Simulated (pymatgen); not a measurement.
# Simulated X-ray powder pattern of BiPO₄

BiPO₄ in the monoclinic space group P2₁/c, with a = 6.476 Å, b = 6.941 Å, c = 8.177 Å and β = 126.6°. This is a computed pattern, not a measured one: kinematic X-ray intensities for Ag Kα radiation (0.5609 Å) from 1° to 15°, with the atoms at rest and neutral spherical atoms. Lines under 2 % of the strongest are left out.

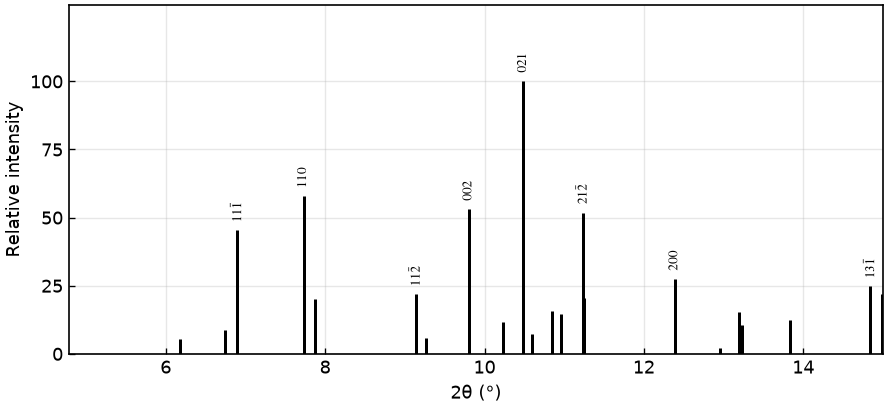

The strongest line is (021) at 2θ = 10.49°, which by Bragg's law belongs to a spacing of 3.068 Å. The next strongest, (110) at 7.73°, reaches 58 % of it. Towards low angles the pattern ends with (100) at 6.18°, from planes 5.199 Å apart. (212̄) and (211̄) lie only 0.013° apart near 11.2°, so a laboratory diffractometer would show them as one peak.

The nine strongest lines:

| 2θ (°) | d (Å) | hkl | planes | relative intensity |
| --- | --- | --- | --- | --- |
| 6.90 | 4.662 | 111̄ | 4 | 45 |
| 7.73 | 4.161 | 110 | 4 | 58 |
| 9.14 | 3.520 | 112̄ | 4 | 22 |
| 9.80 | 3.282 | 002 | 2 | 53 |
| 10.49 | 3.068 | 021 | 4 | 100 |
| 11.23 | 2.865 | 212̄ | 4 | 52 |
| 12.39 | 2.599 | 200 | 2 | 27 |
| 14.84 | 2.171 | 131̄ | 4 | 25 |
| 14.98 | 2.151 | 302̄ | 2 | 22 |

The run (pymatgen, X-ray powder pattern, BiPO4) took 1.3 s on 1 thread of Arm Neoverse V2, shared host.
